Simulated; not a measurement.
**C₂H₄OSi: geometry relaxation**

- system: C₂H₄OSi
- method: RKS PBE0-D4/def2-TZVP

Figures and captions count atoms from 1; the log counts them from 0 in places.

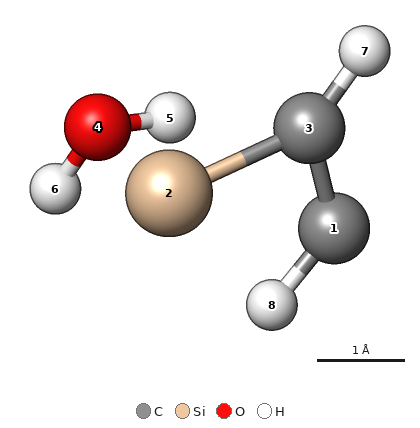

Fig. 1: The starting structure (ball-and-stick view, seen at a tilt; atoms are numbered from 1 in the order of the input).

**Summary**

```csv
quantity,value
outcome,converged
total energy,−12053.9893 eV
mean-field energy,−12053.8536 eV
dispersion energy,−0.1357 eV
SCF solution under orbital rotations,stable
largest force (length of the vector) at the end,0.004 eV/Å
dipole moment,3.53 D
hardware,"2 threads of Arm Neoverse V2, 95 GiB of memory available, shared host"
wall time,25 s (CPU time 48 s)
peak memory,0.3 GiB
```

**The input**
```yaml
crystal:
  periodic: [false, false, false]
  atoms:
    - {symbol: C, position_ang: [0.207075, -1.467141, -0.169618]}
    - {symbol: Si, position_ang: [-0.522068, 0.036104, 1.280982]}
    - {symbol: C, position_ang: [1.014504, -0.696736, 0.591339]}
    - {symbol: O, position_ang: [-0.524013, 1.543330, -0.350975]}
    - {symbol: H, position_ang: [0.024062, 1.065909, -1.013781]}
    - {symbol: H, position_ang: [-1.416817, 1.605201, -0.748953]}
    - {symbol: H, position_ang: [2.115486, -0.687771, 0.598609]}
    - {symbol: H, position_ang: [-0.932216, -1.425367, -0.092672]}
basis:
  gaussian: {orbitals: def2-TZVP}
hamiltonian: {xc: pbe0, dispersion: d4}
relax: {f_tol: 0.005, max_steps: 200}
```

Launch command:
```bash
dft run in.yaml --threads 2 --pin off --events-out ev --progress --plain --max-ram 4352MiB
```

**What the program printed**
```
Functional definition: PBE0
  name "PBE0"
  cite "Adamo & Barone, J. Chem. Phys. 110, 6158 (1999) doi:10.1063/1.478522"
  cite "Perdew, Burke & Ernzerhof, Phys. Rev. Lett. 77, 3865 (1996) doi:10.1103/PhysRevLett.77.3865"
  parent pbe
  parameter a = 0.25
  parameter kappa = 0.804
  parameter beta = 0.06672455060314922
  exchange = (1 - a)*pbe_x(kappa = kappa, mu = beta*pi^2/3) + a*exact_x
  correlation = pbe_c(beta = beta)
955 factors; their error is unknown
mean field evaluation 1: about -12042.3932 eV, gradient 7.0e1 eV
mean field evaluation 2: about -12000.0093 eV, gradient 1.3e2 eV
mean field evaluation 4: about -12052.9678 eV, gradient 1.8e1 eV
mean field evaluation 8: about -12053.7704 eV, gradient 9.8e-2 eV
mean field evaluation 16: about -12053.8019 eV, gradient 1.0e-4 eV
mean field -12053.80194728 eV, -442.9690512020 hartree, gradient 6.0e-5 eV, S^2 0.000000; 0 other end points of the search recorded, 0 dependent functions left out
the calculation of the forces begins
reference -12053.80197415 eV, -442.9690521896 hartree; 19, 19 occupied and 135, 135 virtual orbitals, 955 factors
relax step   1: F+E_penalty+E_count = -12053.93817988 eV  Δ(F+E_penalty+E_count) = +0.000e0 eV  max|allowed force component| = 8.233e-1 eV/Å  Δτ_max = 0.0000 Å  (30 SCF iters, accepted)
these checks for a lower state are left out or cut short: starts, cluster_reference, orbital_swaps, neighbouring_geometries, increment
955 factors; their error is unknown
mean field -12053.84211582 eV, -442.9705273689 hartree, gradient 1.9e-5 eV, S^2 0.000000; 0 other end points of the search recorded, 0 dependent functions left out
the calculation of the forces begins
reference -12053.84214261 eV, -442.9705283533 hartree; 19, 19 occupied and 135, 135 virtual orbitals, 955 factors
relax step   2: F+E_penalty+E_count = -12053.97815928 eV  Δ(F+E_penalty+E_count) = -3.998e-2 eV  max|allowed force component| = 3.459e-1 eV/Å  Δτ_max = 0.0325 Å  (34 SCF iters, accepted)
these checks for a lower state are left out or cut short: starts, cluster_reference, orbital_swaps, neighbouring_geometries, increment
955 factors; their error is unknown
mean field evaluation 32: about -12053.8485 eV, gradient 1.9e-5 eV
mean field -12053.84854560 eV, -442.9707636588 hartree, gradient 1.9e-5 eV, S^2 0.000000; 0 other end points of the search recorded, 0 dependent functions left out
the calculation of the forces begins
reference -12053.84857240 eV, -442.9707646436 hartree; 19, 19 occupied and 135, 135 virtual orbitals, 955 factors
relax step   3: F+E_penalty+E_count = -12053.98477554 eV  Δ(F+E_penalty+E_count) = -6.616e-3 eV  max|allowed force component| = 1.296e-1 eV/Å  Δτ_max = 0.0606 Å  (33 SCF iters, accepted)
these checks for a lower state are left out or cut short: starts, cluster_reference, orbital_swaps, neighbouring_geometries, increment
955 factors; their error is unknown
mean field -12053.85229903 eV, -442.9709015947 hartree, gradient 1.7e-5 eV, S^2 0.000000; 0 other end points of the search recorded, 0 dependent functions left out
the calculation of the forces begins
reference -12053.85232588 eV, -442.9709025816 hartree; 19, 19 occupied and 135, 135 virtual orbitals, 955 factors
relax step   4: F+E_penalty+E_count = -12053.98824575 eV  Δ(F+E_penalty+E_count) = -3.470e-3 eV  max|allowed force component| = 1.114e-1 eV/Å  Δτ_max = 0.0506 Å  (33 SCF iters, accepted)
these checks for a lower state are left out or cut short: starts, cluster_reference, orbital_swaps, neighbouring_geometries, increment
955 factors; their error is unknown
mean field -12053.85309382 eV, -442.9709308029 hartree, gradient 1.8e-5 eV, S^2 0.000000; 0 other end points of the search recorded, 0 dependent functions left out
the calculation of the forces begins
reference -12053.85312072 eV, -442.9709317915 hartree; 19, 19 occupied and 135, 135 virtual orbitals, 955 factors
relax step   5: F+E_penalty+E_count = -12053.98884080 eV  Δ(F+E_penalty+E_count) = -5.950e-4 eV  max|allowed force component| = 7.374e-2 eV/Å  Δτ_max = 0.0167 Å  (32 SCF iters, accepted)
these checks for a lower state are left out or cut short: starts, cluster_reference, orbital_swaps, neighbouring_geometries, increment
955 factors; their error is unknown
mean field -12053.85356882 eV, -442.9709482586 hartree, gradient 1.8e-5 eV, S^2 0.000000; 0 other end points of the search recorded, 0 dependent functions left out
the calculation of the forces begins
reference -12053.85359577 eV, -442.9709492490 hartree; 19, 19 occupied and 135, 135 virtual orbitals, 955 factors
relax step   6: F+E_penalty+E_count = -12053.98924098 eV  Δ(F+E_penalty+E_count) = -4.002e-4 eV  max|allowed force component| = 2.353e-2 eV/Å  Δτ_max = 0.0148 Å  (34 SCF iters, accepted)
these checks for a lower state are left out or cut short: starts, cluster_reference, orbital_swaps, neighbouring_geometries, increment
955 factors; their error is unknown
mean field -12053.85360662 eV, -442.9709496478 hartree, gradient 1.8e-5 eV, S^2 0.000000; 0 other end points of the search recorded, 0 dependent functions left out
the calculation of the forces begins
reference -12053.85363358 eV, -442.9709506387 hartree; 19, 19 occupied and 135, 135 virtual orbitals, 955 factors
relax step   7: F+E_penalty+E_count = -12053.98929580 eV  Δ(F+E_penalty+E_count) = -5.481e-5 eV  max|allowed force component| = 1.155e-2 eV/Å  Δτ_max = 0.0054 Å  (34 SCF iters, accepted)
these checks for a lower state are left out or cut short: starts, cluster_reference, orbital_swaps, neighbouring_geometries, increment
955 factors; their error is unknown
mean field evaluation 64: about -12053.8536 eV, gradient 1.6e-4 eV
mean field -12053.85362249 eV, -442.9709502309 hartree, gradient 1.8e-5 eV, S^2 0.000000; 0 other end points of the search recorded, 0 dependent functions left out
the calculation of the forces begins
reference -12053.85364945 eV, -442.9709512219 hartree; 19, 19 occupied and 135, 135 virtual orbitals, 955 factors
relax step   8: F+E_penalty+E_count = -12053.98930528 eV  Δ(F+E_penalty+E_count) = -9.486e-6 eV  max|allowed force component| = 3.438e-3 eV/Å  Δτ_max = 0.0021 Å  (35 SCF iters, accepted)
```

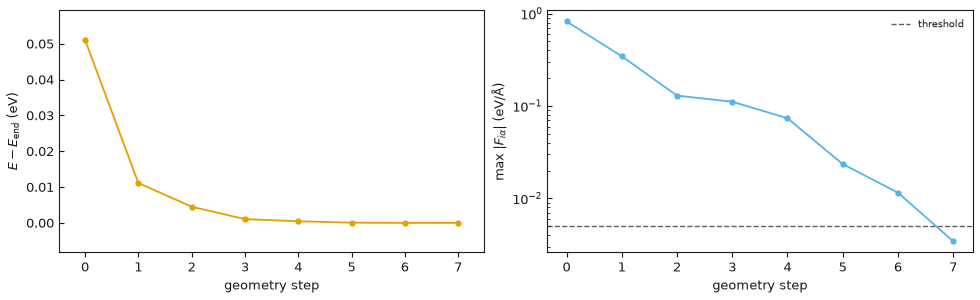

Fig. 2: Progress of the relaxation, step by step (the first geometry is step 0 here and step 1 in the log).

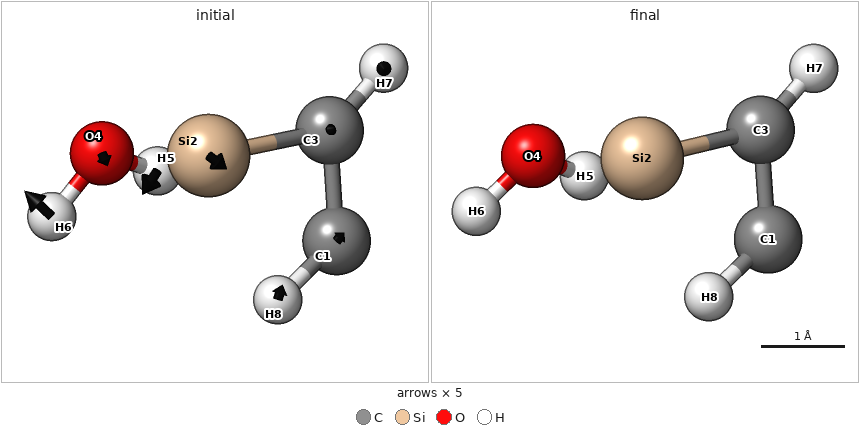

Fig. 3: Before (left) and after (right) the relaxation, at one scale (ball-and-stick view, seen at a tilt). The black arrows give the displacements, magnified 5 times. The largest move after the best rigid fit is that of H6, 0.093 Å. By element the largest moves are H 0.093 Å, Si 0.059 Å, O 0.036 Å, C 0.029 Å. Distances before and after: Si2–C3 1.837 → 1.799 Å, C3–H7 1.101 → 1.081 Å, O4–H5 0.984 → 0.967 Å, O4–H6 0.979 → 0.964 Å. Among the angles that change: H5–O4–H6 105.4° → 107.4°. Over 7 geometry steps the energy falls by 0.051 eV. Largest force component: 0.82 eV/Å at the start, 0.0034 eV/Å at the end. (Atoms are counted from 1 in the order of the input.)

```
955 factors; their error is unknown
mean field -12053.85362249 eV, -442.9709502309 hartree, gradient 1.8e-5 eV, S^2 0.000000; 1 other end points of the search recorded, 0 dependent functions left out
the calculation of the forces begins
reference -12053.85364945 eV, -442.9709512219 hartree; 19, 19 occupied and 135, 135 virtual orbitals, 955 factors
Total energy: -12053.98933225 eV, -442.9759374728 hartree
Atom 0 at     0.230234    -1.472705    -0.153209 Å, force     0.000692    -0.000793    -0.001240 eV/Å
Atom 1 at    -0.510388    -0.014250     1.252578 Å, force    -0.001963     0.001311     0.000672 eV/Å
Atom 2 at     1.019427    -0.706979     0.608215 Å, force    -0.003438     0.001910    -0.000652 eV/Å
Atom 3 at    -0.533258     1.516963    -0.373175 Å, force    -0.002067    -0.000503     0.001063 eV/Å
Atom 4 at    -0.027656     1.069592    -1.065848 Å, force     0.003023    -0.001608    -0.001385 eV/Å
Atom 5 at    -1.411818     1.695179    -0.727254 Å, force    -0.000429     0.000688     0.001114 eV/Å
Atom 6 at     2.100275    -0.699429     0.625837 Å, force     0.003041    -0.001424    -0.000397 eV/Å
Atom 7 at    -0.900803    -1.414843    -0.072214 Å, force     0.001142     0.000420     0.000827 eV/Å
Dipole moment:    -0.258932     0.597110    -0.342056 e Å
```

**Trajectory as extended XYZ (Å, eV, eV/Å), 8 frames, from step=1 to step=8**
```
8
Properties=species:S:1:pos:R:3:forces:R:3 step=1 energy=-12053.93818
C     0.2071   -1.4671   -0.1696    0.1447   0.5486   0.5608
Si   -0.5221    0.0361    1.2810    0.6002  -0.4375  -0.4870
C     1.0145   -0.6967    0.5913   -0.3854  -0.1483  -0.1625
O    -0.5240    1.5433   -0.3510   -0.3445  -0.3706  -0.8233
H     0.0241    1.0659   -1.0138   -0.3153   0.3271   0.5230
H    -1.4168    1.6052   -0.7490    0.6203   0.0302   0.3333
H     2.1155   -0.6878    0.5986   -0.6630  -0.0429  -0.0202
H    -0.9322   -1.4254   -0.0927    0.3429   0.0934   0.0760
8
Properties=species:S:1:pos:R:3:forces:R:3 step=2 energy=-12053.97816
C     0.2207   -1.4651   -0.1638    0.0064   0.1681   0.1710
Si   -0.5093    0.0249    1.2618    0.2954  -0.2613  -0.2168
C     1.0195   -0.6998    0.5910   -0.1763   0.0447   0.0728
O    -0.5355    1.5373   -0.3590   -0.1221  -0.1673  -0.3459
H    -0.0067    1.0573   -1.0198   -0.0461   0.1304   0.1680
H    -1.4189    1.6360   -0.7459    0.1895   0.0259   0.1576
H     2.1060   -0.7104    0.6178   -0.1922   0.0179  -0.0314
H    -0.9099   -1.4067   -0.0871    0.0454   0.0415   0.0247
8
Properties=species:S:1:pos:R:3:forces:R:3 step=3 energy=-12053.98478
C     0.2100   -1.4659   -0.1524   -0.0420  -0.0437  -0.1260
Si   -0.5152   -0.0053    1.2627   -0.0164  -0.0014   0.0048
C     1.0049   -0.7011    0.5973    0.1176   0.1296   0.0378
O    -0.5291    1.5124   -0.3538    0.0172  -0.0078  -0.0555
H     0.0269    1.0799   -1.0179    0.0155  -0.0040   0.0316
H    -1.3986    1.6255   -0.7521   -0.0744   0.0473   0.0045
H     2.0845   -0.6673    0.5810    0.0443  -0.0705   0.0604
H    -0.9175   -1.4047   -0.0699   -0.0618  -0.0497   0.0423
8
Properties=species:S:1:pos:R:3:forces:R:3 step=4 energy=-12053.98825
C     0.2212   -1.4607   -0.1601   -0.0260  -0.0934  -0.0237
Si   -0.5073   -0.0024    1.2530   -0.0419  -0.0112   0.0288
C     1.0151   -0.7025    0.5997    0.1114   0.0523   0.0559
O    -0.5338    1.5171   -0.3642   -0.0024  -0.0132  -0.0799
H    -0.0064    1.0746   -1.0453    0.0038   0.0127   0.0359
H    -1.4119    1.6577   -0.7369   -0.0052   0.0214   0.0287
H     2.0966   -0.6995    0.6181   -0.0126   0.0041  -0.0223
H    -0.9075   -1.4109   -0.0694   -0.0270   0.0273  -0.0234
8
Properties=species:S:1:pos:R:3:forces:R:3 step=5 energy=-12053.98884
C     0.2250   -1.4674   -0.1556    0.0095  -0.0737  -0.0377
Si   -0.5116   -0.0111    1.2503    0.0114   0.0130   0.0273
C     1.0176   -0.7039    0.6016    0.0309   0.0348   0.0575
O    -0.5342    1.5189   -0.3685    0.0255  -0.0186  -0.0277
H    -0.0131    1.0769   -1.0542   -0.0059   0.0093   0.0218
H    -1.4122    1.6741   -0.7337   -0.0267   0.0163  -0.0016
H     2.0987   -0.7002    0.6205   -0.0065   0.0095  -0.0141
H    -0.9042   -1.4137   -0.0655   -0.0382   0.0096  -0.0255
8
Properties=species:S:1:pos:R:3:forces:R:3 step=6 energy=-12053.98924
C     0.2287   -1.4725   -0.1530    0.0025  -0.0168  -0.0153
Si   -0.5110   -0.0127    1.2510    0.0149  -0.0015   0.0105
C     1.0194   -0.7071    0.6065   -0.0106   0.0232   0.0142
O    -0.5339    1.5196   -0.3716    0.0001  -0.0151  -0.0235
H    -0.0229    1.0722   -1.0610   -0.0038   0.0091   0.0112
H    -1.4127    1.6884   -0.7301    0.0059   0.0030   0.0075
H     2.1005   -0.6997    0.6235   -0.0062  -0.0027  -0.0012
H    -0.9021   -1.4147   -0.0704   -0.0028   0.0007  -0.0033
8
Properties=species:S:1:pos:R:3:forces:R:3 step=7 energy=-12053.98930
C     0.2297   -1.4731   -0.1528   -0.0005   0.0013  -0.0051
Si   -0.5107   -0.0142    1.2527    0.0044   0.0026  -0.0033
C     1.0192   -0.7063    0.6071   -0.0076  -0.0010   0.0074
O    -0.5330    1.5176   -0.3727   -0.0115  -0.0029  -0.0087
H    -0.0261    1.0704   -1.0647    0.0006   0.0011   0.0043
H    -1.4119    1.6933   -0.7279    0.0089   0.0004   0.0055
H     2.1001   -0.6991    0.6251    0.0008  -0.0011  -0.0022
H    -0.9014   -1.4151   -0.0719    0.0049  -0.0004   0.0021
8
Properties=species:S:1:pos:R:3:forces:R:3 step=8 energy=-12053.98930
C     0.2302   -1.4727   -0.1532    0.0007  -0.0008  -0.0012
Si   -0.5104   -0.0143    1.2526   -0.0020   0.0013   0.0007
C     1.0194   -0.7070    0.6082   -0.0034   0.0019  -0.0007
O    -0.5333    1.5170   -0.3732   -0.0021  -0.0005   0.0011
H    -0.0277    1.0696   -1.0658    0.0030  -0.0016  -0.0014
H    -1.4118    1.6952   -0.7273   -0.0004   0.0007   0.0011
H     2.1003   -0.6994    0.6258    0.0030  -0.0014  -0.0004
H    -0.9008   -1.4148   -0.0722    0.0011   0.0004   0.0008
```

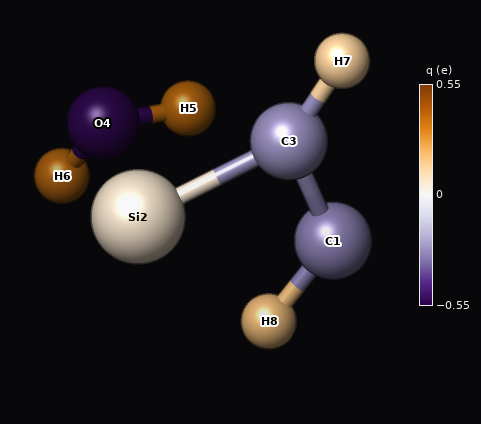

Fig. 4: Mulliken charges, as the colour of each atom (ball-and-stick view, seen at a tilt; atoms are numbered from 1 in the order of the input). By element: C −0.29 to −0.27, Si +0.06, O −0.52 and H +0.14 to +0.35 e.
